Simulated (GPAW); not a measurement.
# TePb (Fm-3m): G0W0 with GPAW, start to end

How does a plane-wave GW calculation on TePb (Fm-3m) run from the first input to the gap?

Main program and level: GPAW 26.7.0; PBE and many-body steps on it, plane waves.

**The experiments to reproduce.**

- Gap 0.19 eV: direct gap at L; earlier experiment (Expt. column of Table 1); 4 K; bulk crystal (literature value) (quoted in “Electronic band structure of epitaxial PbTe (111) thin films observed by angle-resolved photoemission spectroscopy”, 2017, arxiv:1704.07516).

- Gap 0.32 eV: direct gap at L; earlier experiment (Expt. column of Table 1); 300 K; bulk crystal (literature value) (quoted in “Electronic band structure of epitaxial PbTe (111) thin films observed by angle-resolved photoemission spectroscopy”, 2017, arxiv:1704.07516).

- Gap 0.37 eV: thermally activated gap from Seebeck maximum; Seebeck coefficient maximum; bulk crystal (Bridgman-grown p-type crystal, maximum near 450-500 K) (“Site-Specific Contributions to the Band Inversion in a Topological Crystalline Insulator”, 2015, arxiv:1506.06328).

Report form: the programs' logs are mostly left out.

## Step 1: Starting point

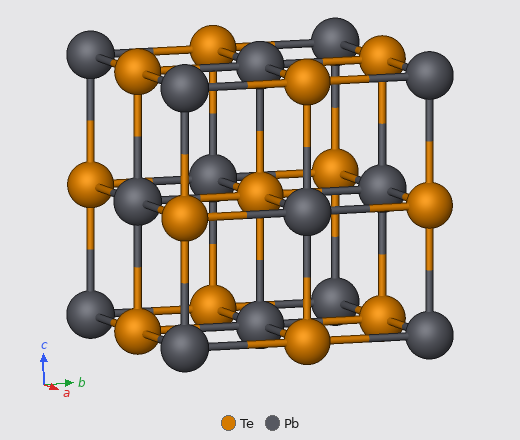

The starting structure, seen slightly off an axis (tellurium orange, lead dark grey). This picture shows the conventional cell, with its axes. Some periodic images of atoms are drawn too.

The cell and positions come from the Crystallography Open Database and are kept as given unless a step says otherwise. Spin-orbit coupling is left out unless a step names it.

## Step 2: Ground state

This step: GPAW 26.7.0; DFT, PBE, plane waves, PAW.

The ground-state density comes first.

run.py reads:

```python
import json
import numpy as np
from gpaw.mpi import world
from ase import Atoms
from gpaw import GPAW, PW, FermiDirac

atoms = Atoms(['Te', 'Pb'],
    cell=[[0.0000000000, 3.2310000000, 3.2310000000],
      [3.2310000000, 0.0000000000, 3.2310000000],
      [3.2310000000, 3.2310000000, 0.0000000000]],
    scaled_positions=[[0.5000000000, 0.5000000000, 0.5000000000],
      [0.0000000000, 0.0000000000, 0.0000000000]],
    pbc=(True, True, True))
calc = GPAW(mode=PW(450),
    xc='PBE',
    kpts={'size': (6, 6, 6), 'gamma': True},
    occupations=FermiDirac(0.001),
    nbands=-7,
    convergence={'density': 1e-6, 'bands': -3},
    maxiter=100,
    txt='gs.txt')
atoms.calc = calc
res = {'energy': atoms.get_potential_energy()}
kpts = calc.get_ibz_k_points()
res['kpts'] = kpts
res['eigenvalues'] = [calc.get_eigenvalues(kpt=k) for k in range(len(kpts))]
res['n_electrons'] = calc.get_number_of_electrons()
calc.write('gs.gpw')

if world.rank == 0:
    with open('result.json', 'w') as f:
        json.dump(res, f, default=lambda x: x.tolist())
```

Started as:

```sh
> mpirun -n 4 gpaw python run.py
```

It took 3.8 s on 4 MPI ranks of AMD EPYC 9R45, shared host; peak memory 0.61 GiB; 14 s of CPU time.

Numbers from this step:

| Item | Value |
| --- | --- |
| total energy | -7.774 eV |
| gap | 0.6927 eV |
| k of the valence top | 0.5, 0.5, 0.5 |
| k of the conduction bottom | 0.5, 0.5, 0.5 |
| least direct gap | 0.6927 eV |

The gap is direct, at (0.500, 0.500, 0.500).

## Step 3: Bands along the symmetry lines

Levels along a band path, at the cheap level, show where the edges lie and whether the meshes to come will hold them.

run.py reads:

```python
import json
import numpy as np
from gpaw.mpi import world
from gpaw import GPAW

path = [[0.000000, 0.000000, 0.000000],
    [0.062500, 0.000000, 0.062500],
    [0.125000, 0.000000, 0.125000],
    [0.187500, 0.000000, 0.187500],
    [0.250000, 0.000000, 0.250000],
    [0.312500, 0.000000, 0.312500],
    [0.375000, 0.000000, 0.375000],
    [0.437500, 0.000000, 0.437500],
    [0.500000, 0.000000, 0.500000],
    [0.515625, 0.031250, 0.515625],
    [0.531250, 0.062500, 0.531250],
    [0.546875, 0.093750, 0.546875],
    [0.562500, 0.125000, 0.562500],
    [0.578125, 0.156250, 0.578125],
    [0.593750, 0.187500, 0.593750],
    [0.609375, 0.218750, 0.609375],
    [0.625000, 0.250000, 0.625000],
    [0.375000, 0.375000, 0.750000],
    [0.328125, 0.328125, 0.656250],
    [0.281250, 0.281250, 0.562500],
    [0.234375, 0.234375, 0.468750],
    [0.187500, 0.187500, 0.375000],
    [0.140625, 0.140625, 0.281250],
    [0.093750, 0.093750, 0.187500],
    [0.046875, 0.046875, 0.093750],
    [0.000000, 0.000000, 0.000000],
    [0.062500, 0.062500, 0.062500],
    [0.125000, 0.125000, 0.125000],
    [0.187500, 0.187500, 0.187500],
    [0.250000, 0.250000, 0.250000],
    [0.312500, 0.312500, 0.312500],
    [0.375000, 0.375000, 0.375000],
    [0.437500, 0.437500, 0.437500],
    [0.500000, 0.500000, 0.500000],
    [0.500000, 0.468750, 0.531250],
    [0.500000, 0.437500, 0.562500],
    [0.500000, 0.406250, 0.593750],
    [0.500000, 0.375000, 0.625000],
    [0.500000, 0.343750, 0.656250],
    [0.500000, 0.312500, 0.687500],
    [0.500000, 0.281250, 0.718750],
    [0.500000, 0.250000, 0.750000],
    [0.500000, 0.218750, 0.718750],
    [0.500000, 0.187500, 0.687500],
    [0.500000, 0.156250, 0.656250],
    [0.500000, 0.125000, 0.625000],
    [0.500000, 0.093750, 0.593750],
    [0.500000, 0.062500, 0.562500],
    [0.500000, 0.031250, 0.531250],
    [0.500000, 0.000000, 0.500000]]
calc = GPAW('gs.gpw').fixed_density(kpts=path,
    symmetry='off',
    nbands=20,
    convergence={'bands': 16},
    txt='bands.txt')
res = {}
kpts = calc.get_ibz_k_points()
res['kpts'] = kpts
res['eigenvalues'] = [calc.get_eigenvalues(kpt=k) for k in range(len(kpts))]
res['n_electrons'] = calc.get_number_of_electrons()

if world.rank == 0:
    with open('result.json', 'w') as f:
        json.dump(res, f, default=lambda x: x.tolist())
```

Started as:

```sh
> mpirun -n 4 gpaw python run.py
```

The job ended after 5.2 s (4 MPI ranks; peak memory 0.72 GiB; 20 s of CPU time).

Numbers from this step:

- gap: 0.6927 eV
- k of the valence top: 0.5, 0.5, 0.5
- k of the conduction bottom: 0.5, 0.5, 0.5
- least direct gap: 0.6927 eV

The gap is 0.693 eV, as in the run before at this level.

The electronic bands at the labelled points (eV, zero at the top of the highest filled band):

| point | band 7 | band 8 | band 9 | band 10 | band 11 | band 12 | band 13 | band 14 |
| --- | --- | --- | --- | --- | --- | --- | --- | --- |
| Γ | -5.56 | -1.39 | -1.39 | -1.39 | 4.02 | 4.02 | 4.02 | 5.79 |
| X | -7.25 | -4.54 | -2.84 | -2.84 | 3.27 | 5.42 | 5.42 | 6.66 |
| U | -7.93 | -4.16 | -2.34 | -2.11 | 3.54 | 3.73 | 5.10 | 5.90 |
| jump to K | -7.93 | -4.16 | -2.34 | -2.11 | 3.54 | 3.73 | 5.10 | 5.90 |
| Γ | -5.56 | -1.39 | -1.39 | -1.39 | 4.02 | 4.02 | 4.02 | 5.79 |
| L | -8.55 | -0.93 | -0.93 | 0.00 | 0.69 | 1.22 | 1.22 | 8.36 |
| W | -7.94 | -3.83 | -3.83 | -0.39 | 1.62 | 5.19 | 5.19 | 6.81 |
| X | -7.25 | -4.54 | -2.84 | -2.84 | 3.27 | 5.42 | 5.42 | 6.66 |

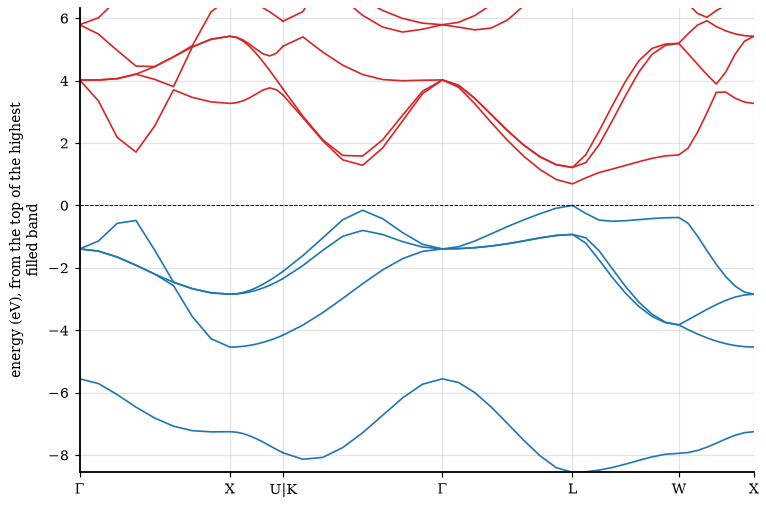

Electronic bands along the path; lines of filled and empty bands in two colours.

## Step 4: Empty states on the mesh, 4×4×4 mesh, 805 bands

The sums over transitions need many empty states on a uniform mesh; this step solves for them.

run.py reads:

```python
import json
import numpy as np
from gpaw.mpi import world
from gpaw import GPAW

calc = GPAW('gs.gpw').fixed_density(kpts={'size': (4, 4, 4), 'gamma': True},
    parallel={'domain': 1, 'band': 1},
    txt='nscf.txt')
calc.diagonalize_full_hamiltonian(nbands=805)
calc.write('full.gpw', mode='all')
res = {}
kpts = calc.get_ibz_k_points()
res['kpts'] = kpts
res['eigenvalues'] = [calc.get_eigenvalues(kpt=k) for k in range(len(kpts))]
res['n_electrons'] = calc.get_number_of_electrons()

if world.rank == 0:
    with open('result.json', 'w') as f:
        json.dump(res, f, default=lambda x: x.tolist())
```

Started as:

```sh
> mpirun -n 4 gpaw python run.py
```

It took 6.6 s on 4 MPI ranks; peak memory 1.5 GiB.

This step gave:

```yaml
gap: 0.6927 eV
k_of_the_valence_top: 0.5, 0.5, 0.5
k_of_the_conduction_bottom: 0.5, 0.5, 0.5
least_direct_gap: 0.6927 eV
k_points_computed: 8
lowest_point_of_the_top_converged_band_above_the_valence_top: 285.6943 eV
```

On this mesh the gap is 0.693 eV.

## Step 5: Screening and self-energy, 4×4×4 mesh, 369 bands, screening to 180 eV

Now the one-shot GW correction: screening in the RPA, then the self-energy of the levels asked for.

This step: G0W0 on PBE, plane waves, PAW.

run.py reads:

```python
import json
import numpy as np
from gpaw.mpi import world
from gpaw.response.g0w0 import G0W0

gw = G0W0('full.gpw',
    filename='gw',
    kpts=[0, 7],
    bands=(8, 12),
    ecut=180,
    nbands=369,
    integrate_gamma='WS',
    ppa=True)
gw.calculate()
res = {mode: {k: v for k, v in r.items() if k != 'sigma_eskwn'}
       for mode, r in gw.all_results.items()}

if world.rank == 0:
    with open('result.json', 'w') as f:
        json.dump(res, f, default=lambda x: x.tolist())
```

Started as:

```sh
> mpirun -n 4 gpaw python run.py
```

Wall time 2.5 min (4 MPI ranks); peak memory 1.7 GiB; 10 min of CPU time.

This step gave:

```yaml
g0w0_gap_on_the_points_computed: 0.8585 eV
least_direct_g0w0_gap_on_the_computed_points: 0.8585 eV
z_at_the_valence_top: 0.7882
z_at_the_conduction_bottom: 0.7971
starting_gap_on_the_mesh: 0.6927 eV
k_of_the_valence_top: 0.5, 0.5, 0.5
k_of_the_conduction_bottom: 0.5, 0.5, 0.5
```

The gap on the mesh goes from 0.69 eV to 0.86 eV, a correction of +0.17 eV.

Limits: finite bands, cutoff and mesh; model gap, bands may invert with spin-orbit coupling; no spin-orbit coupling; coarse k mesh. v1 is the top filled band, c1 the lowest empty one. Levels before and after the correction, in eV, zero at the valence-band top of each column:

|  | conduction bottom | valence top |
| --- | --- | --- |
| Kohn-Sham | 0.69 | 0.00 |
| G0W0 | 0.86 | 0.00 |

|  | level | energy (eV) |
| --- | --- | --- |
| Kohn-Sham | (0.5 0.5 0.5) v2 | -0.928 |
| Kohn-Sham | (0.5 0.5 0.5) v1 | 0.000 |
| Kohn-Sham | (0.5 0.5 0.5) c1 | 0.693 |
| Kohn-Sham | (0.5 0.5 0.5) c2 | 1.217 |
| G0W0 | (0.5 0.5 0.5) v2 | -1.080 |
| G0W0 | (0.5 0.5 0.5) v1 | 0.000 |
| G0W0 | (0.5 0.5 0.5) c1 | 0.858 |
| G0W0 | (0.5 0.5 0.5) c2 | 1.373 |

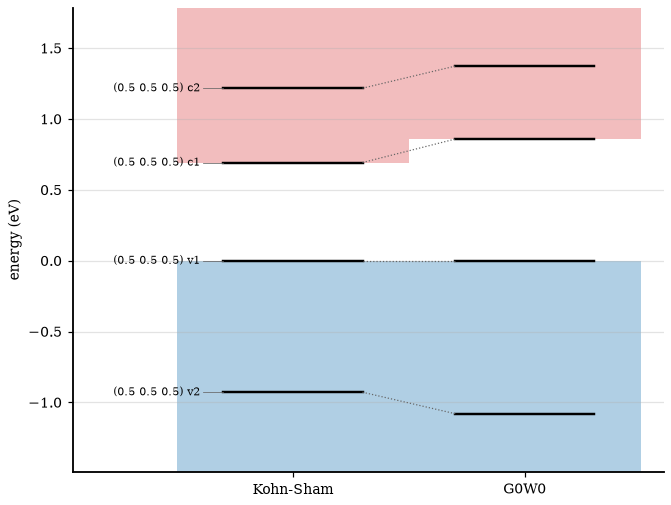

Levels before and after the correction. Shaded: valence and conduction bands.

## Step 6: Where the time went

Times are wall times on 4 MPI ranks of AMD EPYC 9R45, shared host, good to a factor of about two.

| step | time | share | memory (GiB) |
| --- | --- | --- | --- |
| ground state | 3.8 s | 2 % | 0.61 |
| bands along the symmetry lines | 5.2 s | 3 % | 0.72 |
| empty states on the mesh | 6.6 s | 4 % | 1.5 |
| screening and self-energy | 2.5 min | 91 % | 1.7 |

## Step 7: What came out

```json
{
 "PBE gap": "0.69 eV, direct",
 "G0W0 gap on the mesh": "0.86 eV",
 "GW settings": "4×4×4 mesh, 369 bands, screening to 180 eV, Godby-Needs plasmon pole",
 "known limits": "not at the basis limit; model gap, bands may invert with spin-orbit coupling; no spin-orbit coupling; coarse k mesh"
}
```

**Reading.** G0W0 moves the gap on the mesh from 0.69 eV to 0.86 eV (+0.17 eV), with Z of 0.79 and 0.80 at the edges. Only 2 of the mesh's irreducible points were corrected, so a valley elsewhere could overtake. The dearest step here is «screening and self-energy». Against experiment, by G0W0@PBE: the direct gap of 0.86 eV lies +0.67 eV from the measured 0.19 eV (direct, 4 K, quoted 2017); the direct gap of 0.86 eV lies +0.54 eV from the measured 0.32 eV (direct, 300 K, quoted 2017); the gap of 0.86 eV lies +0.49 eV from the measured 0.37 eV (transport, 2015). An exciton line or allowed optical edge lies below the quasiparticle gap by the binding energy; a forbidden edge can push the onset above it. The calculation has static nuclei and no excitons; a measured gap holds zero-point and thermal motion, which in such lone-pair compounds can raise it as well as lower it. With atoms this heavy the missing spin-orbit coupling can matter too. Bands and cutoff are finite, so the gap is not at the basis limit. The miss can reach some tenths of an eV and take either sign; the mesh is an error of its own. These stock PAW sets were not made for GW; the filled d or f shell of Te lies in the frozen core, which bears on start and correction. In the G0W0 run levels were corrected at 2 k points alone, so a gap called «on the mesh» is the least over those, and an edge elsewhere would be missed. The 4×4×4 mesh is coarse for this cell, which bears on the long-range parts of exchange and screening. Where an edge is built on 6p states of lead, bismuth or thallium, scalar-relativistic gaps usually stand too wide, by a few tenths to over one eV. With atoms this heavy and so narrow a gap, spin-orbit coupling can invert the bands. These scalar-relativistic gaps are then model values, not to be set against experiment, and a spin-orbit change taken from DFT can't simply be added.

[Paths, hosts, dates, memory and timing lines, banners, echoed tables and standing remarks are left out of the program output.]

[Logs are printed without paths, hosts, clocks, repeated set-up lines and the standing remarks that a program may print on its own settings, such as how far it seeks lower states.]

[Runs of the session that timed out or met a known fault of the program may be left out.]

[Hosts, paths, dates, database ids (printed as entryN), source tags and the programs' standing remarks are cut or masked in the printed files.]
